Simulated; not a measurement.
# KAuF₄: crystal structure

KAuF₄ in the tetragonal space group I4/mcm, a = 5.796 Å and c = 11.133 Å. This is the relaxed structure, by LDA.

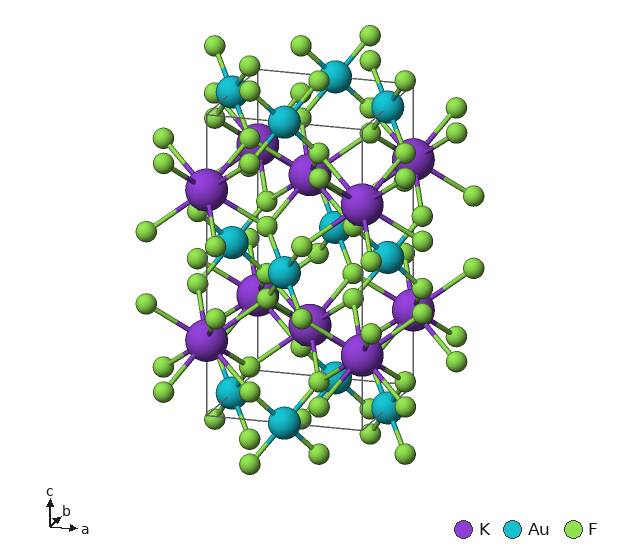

Thin lines mark the conventional cell. Atoms beyond the cell are drawn where they complete the neighbours of those inside.

## Exercises

1. By how many F atoms is K surrounded, and in which shape?
2. By how many F atoms is Au surrounded, and in which shape?
3. And seen from F: to which atoms is it bound?

## Answers

1. Eight F, at the corners of a square antiprism, 2.60 Å away.
2. Four F, in a flat square, 1.91 Å away.
3. To one Au and two K.

The structure is taken as given: this run doesn't tell whether it is the form that the compound takes at room conditions.

Run time: 2.8 min on 1 thread of Intel Xeon Platinum 8259CL at 2.50GHz (Skylake/Cascade Lake), shared host (cell relaxation, LDA, KAuF4, 12 atoms, k-mesh 6×6×6, cutoff 420 eV).
